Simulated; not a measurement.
# C₉H₁₈N₂Ti: a spread of methods and bases

Aim: run C₉H₁₈N₂Ti under a spread of inputs, and see what each costs and gives.

The runs use an electronic-structure code, Gaussian basis; the settings change from run to run.

### 1 The molecule

The geometry comes from an earlier relaxation with PBE0-D4 in a triple-zeta def2 set; it is a stationary point, not always the lowest conformer.

SMILES `C[N](C)[Ti]1234([CH3])([NH2])[C@@H]5[C@H]1[C@H]2[C@@]3(C)[C@@H]54`, 30 atoms, charge 0, spin multiplicity 1.

Atoms are counted from 1 here; the program's logs count them from 0.

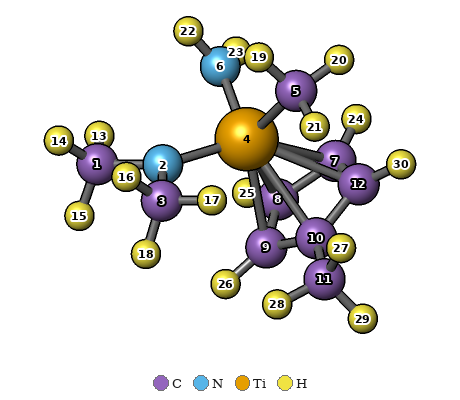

The structure; carbon purple, nitrogen blue, titanium amber, hydrogen yellow; atoms are numbered from 1 in the order of the file.

### 2 B3LYP/cc-pVTZ-DK

Options: charge +1, multiplicity 2, a grid of angular degree 11, D3(BJ) with three-body dispersion, high accuracy.

Contents of in.yaml:

```yaml
crystal:
  periodic: [false, false, false]
  atoms:
    - {symbol: C, position_ang: [-2.645877, -1.209147, 0.054834]}
    - {symbol: N, position_ang: [-1.476769, -0.567070, 0.593711]}
    - {symbol: C, position_ang: [-1.093723, -1.117288, 1.867824]}
    - {symbol: Ti, position_ang: [-0.304748, 0.600705, -0.342016]}
    - {symbol: C, position_ang: [0.182818, 2.004401, 1.168677]}
    - {symbol: N, position_ang: [-1.495900, 1.540364, -1.480082]}
    - {symbol: C, position_ang: [1.358970, 0.944739, -2.047118]}
    - {symbol: C, position_ang: [0.705529, -0.281599, -2.288368]}
    - {symbol: C, position_ang: [1.005210, -1.150942, -1.217933]}
    - {symbol: C, position_ang: [1.833072, -0.463123, -0.304674]}
    - {symbol: C, position_ang: [2.419582, -1.015720, 0.949947]}
    - {symbol: C, position_ang: [2.041191, 0.837069, -0.823084]}
    - {symbol: H, position_ang: [-2.921986, -0.761267, -0.900466]}
    - {symbol: H, position_ang: [-3.500361, -1.114675, 0.741928]}
    - {symbol: H, position_ang: [-2.482507, -2.286437, -0.107837]}
    - {symbol: H, position_ang: [-1.895716, -0.989431, 2.609731]}
    - {symbol: H, position_ang: [-0.207185, -0.616617, 2.263884]}
    - {symbol: H, position_ang: [-0.876982, -2.195698, 1.804134]}
    - {symbol: H, position_ang: [-0.753631, 2.267498, 1.673311]}
    - {symbol: H, position_ang: [0.619663, 2.918613, 0.757947]}
    - {symbol: H, position_ang: [0.874325, 1.608222, 1.920474]}
    - {symbol: H, position_ang: [-2.357403, 1.880817, -1.069214]}
    - {symbol: H, position_ang: [-1.408263, 1.886384, -2.421929]}
    - {symbol: H, position_ang: [1.302142, 1.828776, -2.664324]}
    - {symbol: H, position_ang: [0.066601, -0.509827, -3.128138]}
    - {symbol: H, position_ang: [0.644314, -2.162484, -1.099391]}
    - {symbol: H, position_ang: [2.455709, -0.266043, 1.743223]}
    - {symbol: H, position_ang: [1.850938, -1.872624, 1.314240]}
    - {symbol: H, position_ang: [3.445754, -1.352857, 0.774121]}
    - {symbol: H, position_ang: [2.615271, 1.615291, -0.343432]}
basis:
  gaussian: {orbitals: cc-pVTZ-DK, final_grid: {core_spheres: 5, valence_spheres: 4, degree: 11}}
total_charge: 1
magnetization: {spin_polarized: true, initial_magnetization: 1}
hamiltonian: {xc: {name: B3LYP}, dispersion: d3bjatm}
accuracy: high
output: {forces: true}
```

The run is started by

```bash
$ dft run in.yaml --threads 11 --pin off --events-out ev --progress --plain --max-ram 174080MiB --backend cuda --devices 0, --max-vram 75GiB
```

Log (excerpt; [...] marks lines left out):

```text
Functional definition: B3LYP
  name "B3LYP"
  cite "Stephens, Devlin, Chabalowski & Frisch, J. Phys. Chem. 98, 11623 (1994) doi:10.1021/j100096a001"
  cite "Becke, Phys. Rev. A 38, 3098 (1988) doi:10.1103/PhysRevA.38.3098"
  cite "Lee, Yang & Parr, Phys. Rev. B 37, 785 (1988) doi:10.1103/PhysRevB.37.785"
  cite "Vosko, Wilk & Nusair, Can. J. Phys. 58, 1200 (1980) doi:10.1139/p80-159"
[...]
12168 factors; integrals over basis functions are off by at most 8.9e-8 eV
[...]
mean field -35846.23996163 eV, -1317.3250211356 hartree, gradient 9.0e-8 eV, S^2 0.763339; 8 other end points of the search recorded, 0 dependent functions left out
[...]
reference -35846.24005052 eV, -1317.3250244025 hartree; 54, 53 occupied and 596, 597 virtual orbitals, 12168 factors
Total energy: -35847.95491020 eV, -1317.3880443333 hartree
Relativity: scalar
Atom 0 at    -2.645877    -1.209147     0.054834 Å, force    -0.821337     0.285150    -0.567996 eV/Å
Atom 1 at    -1.476769    -0.567070     0.593711 Å, force    -0.866976    -2.879782     0.917181 eV/Å
Atom 2 at    -1.093723    -1.117288     1.867824 Å, force     0.359915     0.171116     0.847730 eV/Å
Atom 3 at    -0.304748     0.600705    -0.342016 Å, force     1.214566     3.015368    -1.163386 eV/Å
Atom 4 at     0.182818     2.004401     1.168677 Å, force     0.383160    -0.459985    -0.287169 eV/Å
[...]
Atom 14 at    -2.482507    -2.286437    -0.107837 Å, force     0.099473     0.100599     0.200270 eV/Å
Atom 15 at    -1.895716    -0.989431     2.609731 Å, force    -0.005764    -0.041589    -0.217616 eV/Å
Atom 16 at    -0.207185    -0.616617     2.263884 Å, force    -0.073749    -0.031592    -0.016144 eV/Å
Atom 17 at    -0.876982    -2.195698     1.804134 Å, force    -0.187913     0.278749    -0.239613 eV/Å
Atom 18 at    -0.753631     2.267498     1.673311 Å, force    -0.136829     0.133367     0.029422 eV/Å
Atom 19 at     0.619663     2.918613     0.757947 Å, force    -0.164810     0.023729     0.067159 eV/Å
Atom 20 at     0.874325     1.608222     1.920474 Å, force    -0.140506     0.014025    -0.095419 eV/Å
Atom 21 at    -2.357403     1.880817    -1.069214 Å, force    -0.030115     0.202962     0.014264 eV/Å
Atom 22 at    -1.408263     1.886384    -2.421929 Å, force    -0.181201    -0.066411    -0.136227 eV/Å
Atom 23 at     1.302142     1.828776    -2.664324 Å, force    -0.045620    -0.090851     0.089253 eV/Å
Atom 24 at     0.066601    -0.509827    -3.128138 Å, force     0.142530    -0.023940    -0.028572 eV/Å
Atom 25 at     0.644314    -2.162484    -1.099391 Å, force     0.132765     0.071722    -0.076775 eV/Å
Atom 26 at     2.455709    -0.266043     1.743223 Å, force    -0.040833    -0.038049    -0.138641 eV/Å
Atom 27 at     1.850938    -1.872624     1.314240 Å, force     0.159082    -0.061187    -0.051390 eV/Å
Atom 28 at     3.445754    -1.352857     0.774121 Å, force    -0.075699     0.057154     0.043706 eV/Å
Atom 29 at     2.615271     1.615291    -0.343432 Å, force     0.142622    -0.106660    -0.120686 eV/Å
Dipole moment:    -0.604548    -0.455281     0.172695 e Å
```

Wall time 23 s (1 × H100 with 11 threads of AMD EPYC 7R13, shared host); peak host memory 3.5 GiB.

Largest force 3.453 eV/Å, ⟨S²⟩ 0.763.

### 3 BLYP/aug-cc-pVDZ

Options: charge -1, multiplicity 2.

in.yaml: that of step 2 with these lines changed.

```diff
@@ -34,7 +34,5 @@
 basis:
-  gaussian: {orbitals: cc-pVTZ-DK, final_grid: {core_spheres: 5, valence_spheres: 4, degree: 11}}
-total_charge: 1
+  gaussian: {orbitals: aug-cc-pVDZ}
+total_charge: -1
 magnetization: {spin_polarized: true, initial_magnetization: 1}
-hamiltonian: {xc: {name: B3LYP}, dispersion: d3bjatm}
-accuracy: high
-output: {forces: true}
+hamiltonian: {xc: {name: BLYP}}
```

Same command.

Log (excerpt; [...] marks lines left out):

```text
Functional definition: BLYP
  name "BLYP"
  cite "Becke, Phys. Rev. A 38, 3098 (1988) doi:10.1103/PhysRevA.38.3098"
  cite "Lee, Yang & Parr, Phys. Rev. B 37, 785 (1988) doi:10.1103/PhysRevB.37.785"
[...]
4238 factors; their error is unknown
[...]
mean field -35719.85418704 eV, -1312.6804295870 hartree, gradient 4.3e-6 eV, S^2 0.751299; 10 other end points of the search recorded, 0 dependent functions left out
reference -35719.85449948 eV, -1312.6804410690 hartree; 55, 54 occupied and 419, 420 virtual orbitals, 4238 factors
Total energy: -35719.85449948 eV, -1312.6804410690 hartree
```

It took 29 s on 1 × H100 with 11 threads of AMD EPYC 7R13, shared host.

⟨S²⟩ 0.751.

### 4 B97M-V/def2-TZVPP

Options: atoms shaken by 0.08 Å, the search for lower states set to full.

Contents of in.yaml:

```yaml
crystal:
  periodic: [false, false, false]
  atoms:
    - {symbol: C, position_ang: [-2.873514, -1.335543, 0.120423]}
    - {symbol: N, position_ang: [-1.419394, -0.719802, 0.485212]}
    - {symbol: C, position_ang: [-1.118237, -1.163131, 1.838176]}
    - {symbol: Ti, position_ang: [-0.370056, 0.561580, -0.181933]}
    - {symbol: C, position_ang: [0.180971, 2.105165, 1.190733]}
    - {symbol: N, position_ang: [-1.708351, 1.586359, -1.493033]}
    - {symbol: C, position_ang: [1.361168, 1.007011, -2.037281]}
    - {symbol: C, position_ang: [0.562780, -0.142600, -2.291922]}
    - {symbol: C, position_ang: [0.972056, -1.094867, -1.320644]}
    - {symbol: C, position_ang: [1.861154, -0.440979, -0.288561]}
    - {symbol: C, position_ang: [2.321126, -1.056168, 0.869754]}
    - {symbol: C, position_ang: [2.079284, 0.894284, -0.743025]}
    - {symbol: H, position_ang: [-2.961864, -0.717869, -0.852208]}
    - {symbol: H, position_ang: [-3.554747, -0.950614, 0.752535]}
    - {symbol: H, position_ang: [-2.529512, -2.255921, -0.118185]}
    - {symbol: H, position_ang: [-1.853121, -1.008410, 2.521490]}
    - {symbol: H, position_ang: [-0.222384, -0.739224, 2.269618]}
    - {symbol: H, position_ang: [-0.860572, -2.141284, 1.828962]}
    - {symbol: H, position_ang: [-0.766370, 2.224949, 1.806226]}
    - {symbol: H, position_ang: [0.714018, 2.793282, 0.735841]}
    - {symbol: H, position_ang: [0.993708, 1.526898, 1.862735]}
    - {symbol: H, position_ang: [-2.387420, 1.867305, -1.001840]}
    - {symbol: H, position_ang: [-1.209192, 1.895610, -2.479261]}
    - {symbol: H, position_ang: [1.333148, 1.872131, -2.730795]}
    - {symbol: H, position_ang: [-0.024215, -0.459795, -3.264741]}
    - {symbol: H, position_ang: [0.683241, -2.168107, -1.083310]}
    - {symbol: H, position_ang: [2.435195, -0.162622, 1.656639]}
    - {symbol: H, position_ang: [1.910752, -1.914149, 1.194188]}
    - {symbol: H, position_ang: [3.567629, -1.349765, 0.694457]}
    - {symbol: H, position_ang: [2.699678, 1.667907, -0.324426]}
basis:
  gaussian: {orbitals: def2-TZVPP}
hamiltonian: {xc: {name: B97M-V}}
scf: {lower_state_search: full}
output: {forces: true}
```

Same command.

Log:

```text
Functional definition: B97M-V
  name "B97M-V"
  cite "Mardirossian & Head-Gordon, J. Chem. Phys. 142, 074111 (2015) doi:10.1063/1.4907719"
  cite "Becke, J. Chem. Phys. 107, 8554 (1997) doi:10.1063/1.475007"
  cite "Vydrov & Van Voorhis, J. Chem. Phys. 133, 244103 (2010) doi:10.1063/1.3521275"
  # Of w^i u^j: cxij and so on, Table III.
  parameter cx00 = 1.000
  parameter cx01 = 1.308
  parameter cx02 = 1.901
  parameter cx10 = 0.416
  parameter cx11 = 3.070
  parameter css00 = 1.000
  parameter css02 = -1.855
  parameter css10 = -5.668
  parameter css32 = -20.497
  parameter css42 = -20.364
  parameter cos00 = 1.000
  parameter cos01 = 1.573
  parameter cos03 = -6.298
  parameter cos10 = 2.535
  parameter cos32 = -6.427
  parameter b = 6.0
  parameter c = 0.01
  gx(w, u) = cx00 + cx01*u + cx02*u^2 + (cx10 + cx11*u)*w
  gss(w, u) = css00 + css02*u^2 + css10*w + (css32*w^3 + css42*w^4)*u^2
  gos(w, u) = cos00 + cos01*u + cos03*u^3 + cos10*w + cos32*w^3*u^2
  exchange = spin_sum(e_x_unif_s*gx(b97_w, b97_u_x))
  correlation = spin_sum(e_c_pw_mod_same_spin*gss(b97_w, b97_u_same))
      + integral(e_c_pw_mod_opposite_spin*gos(b97_w_opposite, b97_u_opposite)) + vv10(b, c)
3424 factors; their error is unknown
mean field evaluation 1: about -35678.4154 eV, gradient 1.3e2 eV
mean field evaluation 2: about -35253.4523 eV, gradient 5.2e2 eV
mean field evaluation 4: about -35624.8228 eV, gradient 2.5e2 eV
mean field evaluation 8: about -35717.5818 eV, gradient 1.6e0 eV
mean field evaluation 16: about -35717.5318 eV, gradient 8.9e-6 eV
mean field evaluation 32: about -35604.9471 eV, gradient 1.7e2 eV
mean field evaluation 64: about -35717.5318 eV, gradient 1.7e-2 eV
mean field evaluation 96: about -35717.5959 eV, gradient 4.8e-1 eV
mean field -35717.53176595 eV, -1312.5950821859 hartree, gradient 8.9e-6 eV, S^2 0.000000; 3 other end points of the search recorded, 0 dependent functions left out
the calculation of the forces begins
reference -35717.53186293 eV, -1312.5950857500 hartree; 54, 54 occupied and 603, 603 virtual orbitals, 3424 factors
Total energy: -35717.53186293 eV, -1312.5950857500 hartree
Atom 0 at    -2.873514    -1.335543     0.120423 Å, force     5.427599     5.201388    -4.363232 eV/Å
Atom 1 at    -1.419394    -0.719802     0.485212 Å, force    -4.136343    -1.420067     2.466112 eV/Å
Atom 2 at    -1.118237    -1.163131     1.838176 Å, force     2.109960     1.813527    -1.732263 eV/Å
Atom 3 at    -0.370056     0.561580    -0.181933 Å, force     1.031906     2.533707    -3.923575 eV/Å
Atom 4 at     0.180971     2.105165     1.190733 Å, force    -1.577234    -6.170292     4.057850 eV/Å
Atom 5 at    -1.708351     1.586359    -1.493033 Å, force    10.958963    -4.589627    -5.668919 eV/Å
Atom 6 at     1.361168     1.007011    -2.037281 Å, force     0.108565     0.973222     0.913436 eV/Å
Atom 7 at     0.562780    -0.142600    -2.291922 Å, force     0.829747    -1.736828    -1.136353 eV/Å
Atom 8 at     0.972056    -1.094867    -1.320644 Å, force     0.780437    -0.438248     2.952978 eV/Å
Atom 9 at     1.861154    -0.440979    -0.288561 Å, force    -3.289718     0.782415    -5.117324 eV/Å
Atom 10 at     2.321126    -1.056168     0.869754 Å, force     6.942684     3.510472     2.182572 eV/Å
Atom 11 at     2.079284     0.894284    -0.743025 Å, force    -1.707763    -0.890170    -2.881322 eV/Å
Atom 12 at    -2.961864    -0.717869    -0.852208 Å, force    -0.565677    -1.467433     1.214382 eV/Å
Atom 13 at    -3.554747    -0.950614     0.752535 Å, force    -2.195225     0.067329     2.472307 eV/Å
Atom 14 at    -2.529512    -2.255921    -0.118185 Å, force    -0.629117    -3.289314    -0.121849 eV/Å
Atom 15 at    -1.853121    -1.008410     2.521490 Å, force    -2.375602     0.580320     1.760644 eV/Å
Atom 16 at    -0.222384    -0.739224     2.269618 Å, force     0.335831     0.764035    -0.118056 eV/Å
Atom 17 at    -0.860572    -2.141284     1.828962 Å, force     0.402260    -3.474816    -0.030274 eV/Å
Atom 18 at    -0.766370     2.224949     1.806226 Å, force     1.492535     0.739545    -0.773485 eV/Å
Atom 19 at     0.714018     2.793282     0.735841 Å, force     1.651922     4.000610    -1.857214 eV/Å
Atom 20 at     0.993708     1.526898     1.862735 Å, force    -1.854330     1.175965    -1.024447 eV/Å
Atom 21 at    -2.387420     1.867305    -1.001840 Å, force    -6.761034     3.873132     3.262522 eV/Å
Atom 22 at    -1.209192     1.895610    -2.479261 Å, force    -2.998892    -0.364041     4.033677 eV/Å
Atom 23 at     1.333148     1.872131    -2.730795 Å, force     0.139744    -0.533478     1.042431 eV/Å
Atom 24 at    -0.024215    -0.459795    -3.264741 Å, force     1.232749     1.196385     2.402105 eV/Å
Atom 25 at     0.683241    -2.168107    -1.083310 Å, force     0.023098     1.712200    -0.898117 eV/Å
Atom 26 at     2.435195    -0.162622     1.656639 Å, force    -0.376419    -2.514287    -0.991141 eV/Å
Atom 27 at     1.910752    -1.914149     1.194188 Å, force    -1.675070    -2.528205     1.226566 eV/Å
Atom 28 at     3.567629    -1.349765     0.694457 Å, force    -3.202932     0.617880     0.542392 eV/Å
Atom 29 at     2.699678     1.667907    -0.324426 Å, force    -0.122645    -0.125326     0.107595 eV/Å
Dipole moment:    -0.140386    -0.468138     0.192928 e Å
```

It took 9 s on 1 × H100 with 11 threads of AMD EPYC 7R13, shared host.

Largest force 13.164 eV/Å, dipole 2.52 D.

### 5 B2GP-PLYP/ANO-RCC-VTZP

This run has atoms shaken by 0.15 Å, a point charge of -1.00 e beside it, high accuracy.

Contents of in.yaml:

```yaml
crystal:
  periodic: [false, false, false]
  atoms:
    - {symbol: C, position_ang: [-2.757813, -1.406379, 0.087463]}
    - {symbol: N, position_ang: [-1.680977, -0.590506, 0.662895]}
    - {symbol: C, position_ang: [-1.170507, -0.835835, 1.849214]}
    - {symbol: Ti, position_ang: [-0.423945, 0.545258, -0.168965]}
    - {symbol: C, position_ang: [0.167749, 1.814882, 0.995429]}
    - {symbol: N, position_ang: [-1.729034, 1.441515, -1.405303]}
    - {symbol: C, position_ang: [1.365094, 1.070279, -2.134424]}
    - {symbol: C, position_ang: [0.828273, 0.003954, -2.593023]}
    - {symbol: C, position_ang: [1.065597, -0.954832, -1.054935]}
    - {symbol: C, position_ang: [1.801474, -0.574210, -0.417992]}
    - {symbol: C, position_ang: [2.234819, -1.166554, 1.055908]}
    - {symbol: C, position_ang: [2.017744, 0.796557, -0.798244]}
    - {symbol: H, position_ang: [-2.908014, -0.849842, -0.916695]}
    - {symbol: H, position_ang: [-3.238747, -1.338604, 0.621495]}
    - {symbol: H, position_ang: [-2.293311, -2.373015, -0.272474]}
    - {symbol: H, position_ang: [-2.246921, -0.897270, 2.574474]}
    - {symbol: H, position_ang: [-0.200936, -0.652469, 1.960531]}
    - {symbol: H, position_ang: [-1.109898, -2.113363, 1.876301]}
    - {symbol: H, position_ang: [-0.692594, 2.244577, 1.591039]}
    - {symbol: H, position_ang: [0.577601, 2.921322, 0.788822]}
    - {symbol: H, position_ang: [0.754373, 1.620399, 1.655880]}
    - {symbol: H, position_ang: [-2.179676, 1.783814, -0.880302]}
    - {symbol: H, position_ang: [-1.498565, 2.026242, -2.467956]}
    - {symbol: H, position_ang: [1.332313, 1.835462, -2.627244]}
    - {symbol: H, position_ang: [0.291185, -0.482637, -3.223479]}
    - {symbol: H, position_ang: [0.454267, -2.150525, -1.006237]}
    - {symbol: H, position_ang: [2.757465, -0.580591, 1.768675]}
    - {symbol: H, position_ang: [1.887116, -1.788995, 1.445753]}
    - {symbol: H, position_ang: [3.558140, -1.550218, 0.654949]}
    - {symbol: H, position_ang: [2.511654, 1.308941, -0.561513]}
basis:
  gaussian: {orbitals: ANO-RCC-VTZP, point_charges: [{charge: -1.00, position_ang: [7.854, 0.157, -0.979]}]}
hamiltonian: {xc: {name: B2GP-PLYP}}
accuracy: high
output: {forces: true}
```

Same command.

Log:

```text
Functional definition: B2GP-PLYP
  name "B2GP-PLYP"
  cite "Karton, Tarnopolsky, Lamère, Schatz & Martin, J. Phys. Chem. A 112, 12868 (2008) doi:10.1021/jp801805p"
  cite "Becke, Phys. Rev. A 38, 3098 (1988) doi:10.1103/PhysRevA.38.3098"
  cite "Lee, Yang & Parr, Phys. Rev. B 37, 785 (1988) doi:10.1103/PhysRevB.37.785"
  parameter a = 0.65
  parameter c = 0.36
  exchange = (1 - a)*b88_x + a*exact_x
  correlation = (1 - c)*lyp_c + c*(mp2_os + mp2_ss)
12332 factors; integrals over basis functions are off by at most 3.9e-9 eV
mean field evaluation 1: about -35745.2711 eV, gradient 1.1e2 eV
mean field evaluation 2: about -35747.0385 eV, gradient 1.1e2 eV
mean field evaluation 4: about -35767.7595 eV, gradient 5.2e1 eV
mean field evaluation 8: about -35773.7563 eV, gradient 1.3e0 eV
mean field evaluation 16: about -35773.8393 eV, gradient 6.8e-3 eV
mean field evaluation 32: about -35773.8393 eV, gradient 5.5e-7 eV
mean field -35773.83928472 eV, -1314.6643453343 hartree, gradient 1.0e-7 eV, S^2 0.000000; 0 other end points of the search recorded, 0 dependent functions left out
16 core orbitals not correlated: weight in the atoms' cores, before any rotation towards them, 1.000 or more for the frozen orbitals, at most 0.000 for the correlated occupied ones
reference -35773.83931980 eV, -1314.6643466236 hartree; 38, 38 occupied and 587, 587 virtual orbitals, 12332 factors
second order -80.21173686 eV of doubles, -0.00000000 eV of singles
the calculation of the forces begins
Total energy: -35802.71554507 eV, -1315.7255283292 hartree
Relativity: scalar
Atom 0 at    -2.757813    -1.406379     0.087463 Å, force    29.585560    -1.526238   -31.358563 eV/Å
Atom 1 at    -1.680977    -0.590506     0.662895 Å, force     0.391335     2.244669    -5.146120 eV/Å
Atom 2 at    -1.170507    -0.835835     1.849214 Å, force    -7.415142    -8.358191     3.569378 eV/Å
Atom 3 at    -0.423945     0.545258    -0.168965 Å, force    -0.265551    -2.630925    -7.366231 eV/Å
Atom 4 at     0.167749     1.814882     0.995429 Å, force    -5.226295    10.550946    -2.448373 eV/Å
Atom 5 at    -1.729034     1.441515    -1.405303 Å, force    16.676160    -9.751732   -19.572460 eV/Å
Atom 6 at     1.365094     1.070279    -2.134424 Å, force     3.021059    -5.669754     7.814951 eV/Å
Atom 7 at     0.828273     0.003954    -2.593023 Å, force     0.752190    -4.563103     7.513339 eV/Å
Atom 8 at     1.065597    -0.954832    -1.054935 Å, force   -31.189320   -20.814965   -28.379875 eV/Å
Atom 9 at     1.801474    -0.574210    -0.417992 Å, force    26.153639    15.880063    27.181013 eV/Å
Atom 10 at     2.234819    -1.166554     1.055908 Å, force    15.106454    16.029458   -13.957230 eV/Å
Atom 11 at     2.017744     0.796557    -0.798244 Å, force   -21.654104   -19.589647   -12.477082 eV/Å
Atom 12 at    -2.908014    -0.849842    -0.916695 Å, force    -0.793755    -0.989075     1.893989 eV/Å
Atom 13 at    -3.238747    -1.338604     0.621495 Å, force   -28.519304     2.103203    28.841502 eV/Å
Atom 14 at    -2.293311    -2.373015    -0.272474 Å, force    -1.050535     0.555731     1.198569 eV/Å
Atom 15 at    -2.246921    -0.897270     2.574474 Å, force     3.685664     1.185867    -0.077673 eV/Å
Atom 16 at    -0.200936    -0.652469     1.960531 Å, force     3.642788     1.931670     1.899981 eV/Å
Atom 17 at    -1.109898    -2.113363     1.876301 Å, force     0.494126     2.320514     0.297432 eV/Å
Atom 18 at    -0.692594     2.244577     1.591039 Å, force    -0.186095    -0.898887    -0.326156 eV/Å
Atom 19 at     0.577601     2.921322     0.788822 Å, force    -0.544036    -2.361597    -0.636186 eV/Å
Atom 20 at     0.754373     1.620399     1.655880 Å, force     7.196571    -3.138677     7.780778 eV/Å
Atom 21 at    -2.179676     1.783814    -0.880302 Å, force   -15.099889    11.744671    15.654788 eV/Å
Atom 22 at    -1.498565     2.026242    -2.467956 Å, force    -1.198385    -2.296663     5.023551 eV/Å
Atom 23 at     1.332313     1.835462    -2.627244 Å, force     0.398318     8.926890    -4.695711 eV/Å
Atom 24 at     0.291185    -0.482637    -3.223479 Å, force    -3.306634    -2.008075    -4.320435 eV/Å
Atom 25 at     0.454267    -2.150525    -1.006237 Å, force     2.028320     3.610102    -0.228943 eV/Å
Atom 26 at     2.757465    -0.580591     1.768675 Å, force    -0.512418     1.819514     0.363986 eV/Å
Atom 27 at     1.887116    -1.788995     1.445753 Å, force   -10.172872   -17.145375     9.242670 eV/Å
Atom 28 at     3.558140    -1.550218     0.654949 Å, force    -3.997948     0.276300     1.050139 eV/Å
Atom 29 at     2.511654     1.308941    -0.561513 Å, force    22.031940    22.569800    11.637480 eV/Å
Dipole moment:     0.505238    -0.036264     0.056447 e Å
```

It took 1.8 min on 1 × H100 with 11 threads of AMD EPYC 7R13, shared host; peak host memory 28 GiB.

Largest force 47.026 eV/Å, dipole 2.45 D.

[end of part 1 of 2]
